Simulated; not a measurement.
## Run report: C$_{3}$H$_{5}$N, geometry relaxation

System: C$_{3}$H$_{5}$N.
Method: RKS PBE0-D4/def2-TZVP.

Figures and captions count atoms from 1; the log counts them from 0 in places.

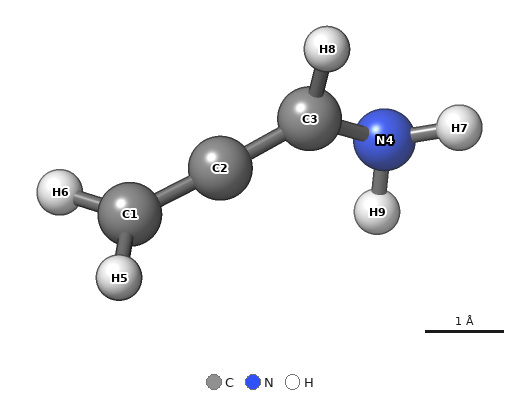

Figure 1. The starting structure (ball-and-stick view, seen at a tilt; atoms are numbered from 1 in the order of the input). Bond lengths as drawn: C–C 1.32 to 1.33 Å, C–H 1.11 Å, C–N 1.40 Å and H–N 1.02 Å.

Input file:
```yaml
crystal:
  periodic: [false, false, false]
  atoms:
    - {symbol: C, position_ang: [0.016717, 1.423137, -0.629208]}
    - {symbol: C, position_ang: [-0.160820, 0.134768, -0.411853]}
    - {symbol: C, position_ang: [-0.385423, -1.151284, -0.169042]}
    - {symbol: N, position_ang: [0.162204, -1.934630, 0.858387]}
    - {symbol: H, position_ang: [0.757865, 1.800321, -1.360285]}
    - {symbol: H, position_ang: [-0.565966, 2.196378, -0.091245]}
    - {symbol: H, position_ang: [0.343938, -2.903299, 0.582600]}
    - {symbol: H, position_ang: [-1.136030, -1.679217, -0.787053]}
    - {symbol: H, position_ang: [0.988384, -1.522389, 1.299829]}
basis:
  gaussian: {orbitals: def2-TZVP}
hamiltonian: {xc: pbe0, dispersion: d4}
relax: {f_tol: 0.005, max_steps: 200}
```

Hardware: 2 threads of Intel Xeon @ 2.50GHz, 11 GiB of memory available, shared host.

Launched with:
```bash
dft run in.yaml --threads 2 --pin off --events-out ev --progress --plain --max-ram 4352MiB
```

What the program printed:
```
Functional definition: PBE0
  name "PBE0"
  cite "Adamo & Barone, J. Chem. Phys. 110, 6158 (1999) doi:10.1063/1.478522"
  cite "Perdew, Burke & Ernzerhof, Phys. Rev. Lett. 77, 3865 (1996) doi:10.1103/PhysRevLett.77.3865"
  parent pbe
  parameter a = 0.25
  parameter kappa = 0.804
  parameter beta = 0.06672455060314922
  exchange = (1 - a)*pbe_x(kappa = kappa, mu = beta*pi^2/3) + a*exact_x
  correlation = pbe_c(beta = beta)
915 factors; their error is unknown
mean field evaluation 1: about -4669.2374 eV, gradient 5.8e1 eV
mean field evaluation 2: about -4667.4337 eV, gradient 6.3e1 eV
mean field evaluation 4: about -4676.5977 eV, gradient 3.8e0 eV
mean field evaluation 8: about -4676.6326 eV, gradient 3.8e-2 eV
mean field evaluation 16: about -4676.6327 eV, gradient 8.3e-5 eV
mean field -4676.63267504 eV, -171.8630808722 hartree, gradient 2.5e-5 eV, S^2 0.000000; 0 other end points of the search recorded, 0 dependent functions left out
the calculation of the forces begins
reference -4676.63270304 eV, -171.8630819014 hartree; 15, 15 occupied and 139, 139 virtual orbitals, 915 factors
relax step   1: F+E_penalty+E_count = -4676.73912630 eV  Δ(F+E_penalty+E_count) = +0.000e0 eV  max|allowed force component| = 6.752e-1 eV/Å  Δτ_max = 0.0000 Å  (29 SCF iters, accepted)
these checks for a lower state are left out or cut short: starts, cluster_reference, orbital_swaps, neighbouring_geometries, increment
915 factors; their error is unknown
mean field -4676.67196702 eV, -171.8645248259 hartree, gradient 1.1e-5 eV, S^2 0.000000; 0 other end points of the search recorded, 0 dependent functions left out
the calculation of the forces begins
reference -4676.67199473 eV, -171.8645258440 hartree; 15, 15 occupied and 139, 139 virtual orbitals, 915 factors
relax step   2: F+E_penalty+E_count = -4676.77920795 eV  Δ(F+E_penalty+E_count) = -4.008e-2 eV  max|allowed force component| = 3.119e-1 eV/Å  Δτ_max = 0.0749 Å  (32 SCF iters, accepted)
these checks for a lower state are left out or cut short: starts, cluster_reference, orbital_swaps, neighbouring_geometries, increment
915 factors; their error is unknown
mean field evaluation 32: about -4676.6665 eV, gradient 1.3e-5 eV
mean field -4676.66645916 eV, -171.8643224156 hartree, gradient 1.3e-5 eV, S^2 0.000000; 0 other end points of the search recorded, 0 dependent functions left out
the calculation of the forces begins
reference -4676.66648700 eV, -171.8643234387 hartree; 15, 15 occupied and 139, 139 virtual orbitals, 915 factors
relax step   3: F+E_penalty+E_count = -4676.77418310 eV  Δ(F+E_penalty+E_count) = +5.025e-3 eV  max|allowed force component| = 7.888e-1 eV/Å  Δτ_max = 0.1114 Å  (32 SCF iters, rejected (line search))
these checks for a lower state are left out or cut short: starts, cluster_reference, orbital_swaps, neighbouring_geometries, increment
915 factors; their error is unknown
mean field -4676.68504708 eV, -171.8650055093 hartree, gradient 9.5e-6 eV, S^2 0.000000; 0 other end points of the search recorded, 0 dependent functions left out
the calculation of the forces begins
reference -4676.68507481 eV, -171.8650065282 hartree; 15, 15 occupied and 139, 139 virtual orbitals, 915 factors
relax step   4: F+E_penalty+E_count = -4676.79248494 eV  Δ(F+E_penalty+E_count) = -1.328e-2 eV  max|allowed force component| = 1.870e-1 eV/Å  Δτ_max = 0.0557 Å  (33 SCF iters, accepted)
these checks for a lower state are left out or cut short: starts, cluster_reference, orbital_swaps, neighbouring_geometries, increment
915 factors; their error is unknown
mean field -4676.68601599 eV, -171.8650411161 hartree, gradient 9.5e-6 eV, S^2 0.000000; 0 other end points of the search recorded, 0 dependent functions left out
the calculation of the forces begins
reference -4676.68604373 eV, -171.8650421353 hartree; 15, 15 occupied and 139, 139 virtual orbitals, 915 factors
relax step   5: F+E_penalty+E_count = -4676.79348800 eV  Δ(F+E_penalty+E_count) = -1.003e-3 eV  max|allowed force component| = 1.508e-1 eV/Å  Δτ_max = 0.0089 Å  (33 SCF iters, accepted)
these checks for a lower state are left out or cut short: starts, cluster_reference, orbital_swaps, neighbouring_geometries, increment
915 factors; their error is unknown
mean field -4676.68637080 eV, -171.8650541550 hartree, gradient 9.6e-6 eV, S^2 0.000000; 0 other end points of the search recorded, 0 dependent functions left out
the calculation of the forces begins
reference -4676.68639850 eV, -171.8650551730 hartree; 15, 15 occupied and 139, 139 virtual orbitals, 915 factors
relax step   6: F+E_penalty+E_count = -4676.79382383 eV  Δ(F+E_penalty+E_count) = -3.358e-4 eV  max|allowed force component| = 1.547e-1 eV/Å  Δτ_max = 0.0225 Å  (32 SCF iters, accepted)
these checks for a lower state are left out or cut short: starts, cluster_reference, orbital_swaps, neighbouring_geometries, increment
915 factors; their error is unknown
mean field -4676.68713115 eV, -171.8650820975 hartree, gradient 9.5e-6 eV, S^2 0.000000; 0 other end points of the search recorded, 0 dependent functions left out
the calculation of the forces begins
reference -4676.68715885 eV, -171.8650831152 hartree; 15, 15 occupied and 139, 139 virtual orbitals, 915 factors
relax step   7: F+E_penalty+E_count = -4676.79454509 eV  Δ(F+E_penalty+E_count) = -7.213e-4 eV  max|allowed force component| = 5.657e-2 eV/Å  Δτ_max = 0.0094 Å  (34 SCF iters, accepted)
these checks for a lower state are left out or cut short: starts, cluster_reference, orbital_swaps, neighbouring_geometries, increment
915 factors; their error is unknown
mean field evaluation 64: about -4676.6866 eV, gradient 2.2e-4 eV
mean field -4676.68660442 eV, -171.8650627405 hartree, gradient 9.7e-6 eV, S^2 0.000000; 0 other end points of the search recorded, 0 dependent functions left out
the calculation of the forces begins
reference -4676.68663213 eV, -171.8650637588 hartree; 15, 15 occupied and 139, 139 virtual orbitals, 915 factors
relax step   8: F+E_penalty+E_count = -4676.79414156 eV  Δ(F+E_penalty+E_count) = +4.035e-4 eV  max|allowed force component| = 1.043e-1 eV/Å  Δτ_max = 0.0224 Å  (32 SCF iters, rejected (line search))
these checks for a lower state are left out or cut short: starts, cluster_reference, orbital_swaps, neighbouring_geometries, increment
915 factors; their error is unknown
mean field -4676.68734784 eV, -171.8650900606 hartree, gradient 9.6e-6 eV, S^2 0.000000; 0 other end points of the search recorded, 0 dependent functions left out
the calculation of the forces begins
reference -4676.68737555 eV, -171.8650910791 hartree; 15, 15 occupied and 139, 139 virtual orbitals, 915 factors
relax step   9: F+E_penalty+E_count = -4676.79480998 eV  Δ(F+E_penalty+E_count) = -2.649e-4 eV  max|allowed force component| = 4.579e-3 eV/Å  Δτ_max = 0.0060 Å  (33 SCF iters, accepted)
915 factors; their error is unknown
mean field evaluation 96: about -4676.6873 eV, gradient 4.4e-4 eV
```

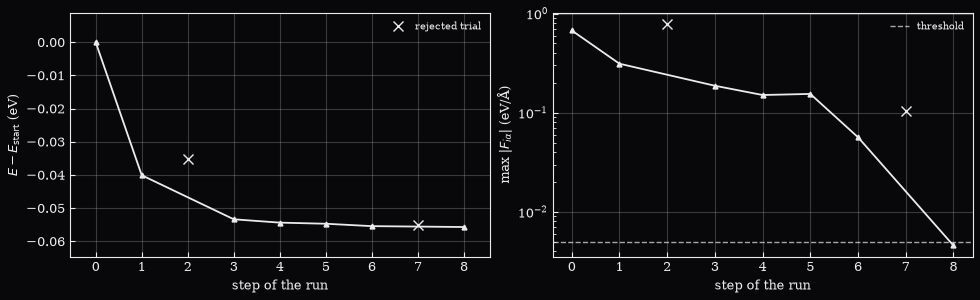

Figure 2. Progress of the relaxation, step by step (the first geometry is step 0 here and step 1 in the log).

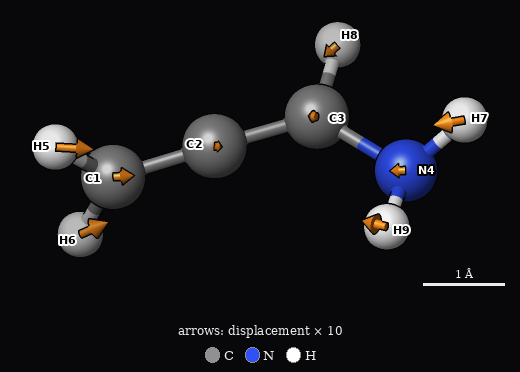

Figure 3. The starting structure with the displacements as orange arrows, magnified 10 times (ball-and-stick view, seen at a tilt). The two geometries are laid on each other by the best rigid fit. The energy falls by 0.056 eV in 8 geometry steps. Largest force component: 0.68 eV/Å at the start, 0.0046 eV/Å at the end. The line search rejected the trial steps at points 2, 7 (counted from 0) and went back. The atom that moves furthest after the best rigid fit is H5 (0.051 Å). By element the largest moves are H 0.051 Å, C 0.029 Å, N 0.022 Å. Among the contacts that change: C2–C3 1.328 → 1.307 Å, C1–H5 1.107 → 1.088 Å, C1–C2 1.319 → 1.302 Å, N4–H7 1.023 → 1.009 Å. (Atoms are counted from 1 in the order of the input.)

```
mean field -4676.68734784 eV, -171.8650900606 hartree, gradient 9.6e-6 eV, S^2 0.000000; 1 other end points of the search recorded, 0 dependent functions left out
the calculation of the forces begins
reference -4676.68737555 eV, -171.8650910791 hartree; 15, 15 occupied and 139, 139 virtual orbitals, 915 factors
Total energy: -4676.79483769 eV, -171.8690402397 hartree
Atom 0 at     0.019631     1.396567    -0.619129 Å, force    -0.001242    -0.000897    -0.001909 eV/Å
Atom 1 at    -0.164440     0.125913    -0.405707 Å, force     0.001903    -0.001954     0.000896 eV/Å
Atom 2 at    -0.392343    -1.140069    -0.174107 Å, force    -0.004579    -0.002468    -0.002301 eV/Å
Atom 3 at     0.162082    -1.914848     0.849579 Å, force    -0.001227     0.003634    -0.000830 eV/Å
Atom 4 at     0.754809     1.756430    -1.335402 Å, force     0.002614     0.001293     0.001470 eV/Å
Atom 5 at    -0.556012     2.153960    -0.091254 Å, force    -0.000435     0.002692     0.000414 eV/Å
Atom 6 at     0.357261    -2.864118     0.569368 Å, force     0.003370    -0.004080    -0.000484 eV/Å
Atom 7 at    -1.132217    -1.656243    -0.780808 Å, force    -0.000114     0.000434     0.002861 eV/Å
Atom 8 at     0.972098    -1.493807     1.279590 Å, force    -0.000290     0.001346    -0.000117 eV/Å
Dipole moment:     0.202851    -0.210926    -0.030901 e Å
```

Trajectory as extended XYZ (Å, eV, eV/Å), 9 frames, from step=1 to step=9:
```
9
Properties=species:S:1:pos:R:3:forces:R:3 step=1 energy=-4676.73913
C     0.0167    1.4231   -0.6292   -0.0472  -0.3790   0.0648
C    -0.1608    0.1348   -0.4119    0.0005  -0.1518   0.1183
C    -0.3854   -1.1513   -0.1690   -0.1484   0.6752  -0.4194
N     0.1622   -1.9346    0.8584    0.4871  -0.0982  -0.0598
H     0.7579    1.8003   -1.3603   -0.4131  -0.2769   0.4165
H    -0.5660    2.1964   -0.0912    0.2989  -0.4950  -0.2928
H     0.3439   -2.9033    0.5826   -0.1042   0.6196   0.1215
H    -1.1360   -1.6792   -0.7871    0.4210   0.3329   0.3461
H     0.9884   -1.5224    1.2998   -0.4947  -0.2268  -0.2951
9
Properties=species:S:1:pos:R:3:forces:R:3 step=2 energy=-4676.77921
C     0.0359    1.4040   -0.6042   -0.2940   0.1184  -0.1952
C    -0.1531    0.1309   -0.3954    0.0078  -0.0632   0.0875
C    -0.3891   -1.1374   -0.1622   -0.0497   0.1159  -0.1359
N     0.1680   -1.9243    0.8502    0.1243  -0.0641   0.0740
H     0.7743    1.7685   -1.3229   -0.0947  -0.0752   0.1354
H    -0.6082    2.1650   -0.1445    0.3119  -0.2176   0.0288
H     0.3456   -2.8787    0.5625   -0.0428   0.1627   0.0382
H    -1.1475   -1.6448   -0.7633    0.1862   0.0721   0.0467
H     0.9951   -1.5194    1.2719   -0.1490  -0.0490  -0.0795
9
Properties=species:S:1:pos:R:3:forces:R:3 step=3 energy=-4676.77418 accepted=F
C    -0.0006    1.3821   -0.6463    0.0010   0.7888   0.5926
C    -0.1735    0.1187   -0.4207   -0.0031   0.0183  -0.0467
C    -0.3960   -1.1387   -0.1756   -0.1080  -0.3104  -0.0520
N     0.1602   -1.9022    0.8513   -0.0499  -0.0224   0.0491
H     0.7682    1.7481   -1.3200   -0.0473   0.0249  -0.1445
H    -0.5408    2.1473   -0.0576    0.1663  -0.3683  -0.4368
H     0.3579   -2.8486    0.5739    0.0177  -0.1562  -0.0238
H    -1.1265   -1.6618   -0.7837   -0.0802  -0.0572  -0.0102
H     0.9720   -1.4812    1.2709    0.1036   0.0825   0.0724
9
Properties=species:S:1:pos:R:3:forces:R:3 step=4 energy=-4676.79248
C     0.0243    1.3982   -0.6158   -0.1771   0.1620   0.0351
C    -0.1556    0.1263   -0.4060    0.0136   0.0090   0.0106
C    -0.3844   -1.1397   -0.1749   -0.0833   0.0055  -0.0142
N     0.1622   -1.9134    0.8530    0.0581  -0.0186   0.0083
H     0.7575    1.7636   -1.3328   -0.0152   0.0011   0.0434
H    -0.5777    2.1546   -0.0991    0.1870  -0.1730  -0.1003
H     0.3370   -2.8695    0.5815   -0.0041   0.0109  -0.0032
H    -1.1302   -1.6518   -0.7800    0.0493   0.0086   0.0109
H     0.9878   -1.5044    1.2661   -0.0284  -0.0054   0.0094
9
Properties=species:S:1:pos:R:3:forces:R:3 step=5 energy=-4676.79349
C     0.0197    1.3969   -0.6201   -0.1169   0.1508   0.0950
C    -0.1582    0.1256   -0.4078    0.0051   0.0159  -0.0028
C    -0.3860   -1.1396   -0.1754   -0.0574  -0.0219   0.0019
N     0.1622   -1.9115    0.8531    0.0250  -0.0030  -0.0029
H     0.7581    1.7617   -1.3304   -0.0056   0.0153   0.0023
H    -0.5715    2.1525   -0.0930    0.1353  -0.1382  -0.1083
H     0.3370   -2.8674    0.5833    0.0025  -0.0156  -0.0103
H    -1.1277   -1.6536   -0.7820    0.0133  -0.0088   0.0000
H     0.9871   -1.5011    1.2645   -0.0013   0.0054   0.0251
9
Properties=species:S:1:pos:R:3:forces:R:3 step=6 energy=-4676.79382
C     0.0182    1.3967   -0.6198   -0.0835   0.1547   0.0778
C    -0.1658    0.1282   -0.3978    0.0111  -0.0080  -0.0111
C    -0.3897   -1.1384   -0.1699   -0.0546  -0.0201  -0.0231
N     0.1605   -1.9157    0.8536    0.0169   0.0291   0.0041
H     0.7595    1.7506   -1.3334   -0.0169   0.0108   0.0130
H    -0.5659    2.1600   -0.0986    0.1083  -0.1146  -0.0901
H     0.3514   -2.8628    0.5666    0.0076  -0.0663  -0.0027
H    -1.1266   -1.6537   -0.7811    0.0012   0.0002   0.0026
H     0.9793   -1.5012    1.2725    0.0099   0.0142   0.0296
9
Properties=species:S:1:pos:R:3:forces:R:3 step=7 energy=-4676.79454
C     0.0189    1.3982   -0.6205    0.0033   0.0025   0.0109
C    -0.1617    0.1277   -0.4030   -0.0079  -0.0039  -0.0201
C    -0.3899   -1.1384   -0.1736   -0.0083  -0.0563   0.0417
N     0.1604   -1.9168    0.8507    0.0226   0.0566  -0.0017
H     0.7554    1.7590   -1.3348    0.0005  -0.0032  -0.0030
H    -0.5600    2.1552   -0.0956    0.0019   0.0017   0.0020
H     0.3539   -2.8658    0.5690   -0.0011  -0.0162  -0.0116
H    -1.1300   -1.6568   -0.7771   -0.0131   0.0212  -0.0339
H     0.9738   -1.4986    1.2770    0.0020  -0.0024   0.0157
9
Properties=species:S:1:pos:R:3:forces:R:3 step=8 energy=-4676.79414 accepted=F
C     0.0212    1.3938   -0.6178   -0.0058  -0.0037  -0.0060
C    -0.1671    0.1229   -0.4095   -0.0019   0.0050  -0.0110
C    -0.3961   -1.1432   -0.1776    0.0488   0.0981   0.0200
N     0.1618   -1.9108    0.8492   -0.0395  -0.1043  -0.0352
H     0.7497    1.7542   -1.3408    0.0146  -0.0006   0.0159
H    -0.5448    2.1511   -0.0796   -0.0138   0.0023  -0.0122
H     0.3641   -2.8588    0.5680    0.0089   0.0008   0.0251
H    -1.1339   -1.6589   -0.7862   -0.0162  -0.0274   0.0245
H     0.9659   -1.4866    1.2864    0.0048   0.0298  -0.0211
9
Properties=species:S:1:pos:R:3:forces:R:3 step=9 energy=-4676.79481
C     0.0196    1.3966   -0.6191   -0.0012  -0.0009  -0.0019
C    -0.1644    0.1259   -0.4057    0.0019  -0.0020   0.0009
C    -0.3923   -1.1401   -0.1741   -0.0046  -0.0025  -0.0023
N     0.1621   -1.9148    0.8496   -0.0012   0.0036  -0.0008
H     0.7548    1.7564   -1.3354    0.0026   0.0013   0.0015
H    -0.5560    2.1540   -0.0913   -0.0004   0.0027   0.0004
H     0.3573   -2.8641    0.5694    0.0034  -0.0041  -0.0005
H    -1.1322   -1.6562   -0.7808   -0.0001   0.0004   0.0029
H     0.9721   -1.4938    1.2796   -0.0003   0.0013  -0.0001
```

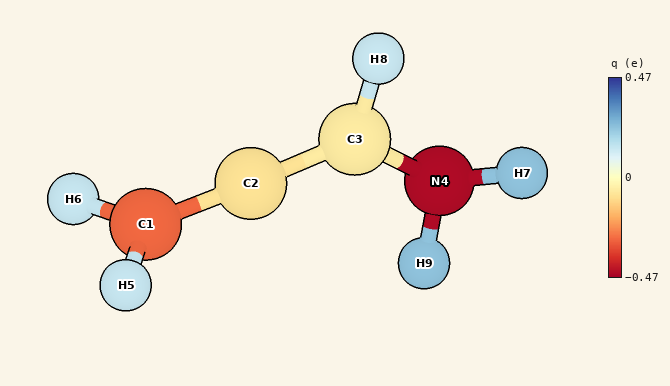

Figure 4. Mulliken charges, as the colour of each atom (ball-and-stick view, seen at a tilt; atoms are numbered from 1 in the order of the input). By element: C −0.29 to −0.06, N −0.45 and H +0.13 to +0.23 e.

Summary:

| quantity | value |
| --- | --- |
| outcome | converged |
| total energy | −4676.7948 eV |
| mean-field energy | −4676.6874 eV |
| dispersion energy | −0.1075 eV |
| SCF solution under orbital rotations | stable |
| largest force (length of the vector) at the end | 0.006 eV/Å |
| dipole moment | 1.41 D |
| wall time | 45 s (CPU time 82 s) |
| peak memory | 0.29 GiB |
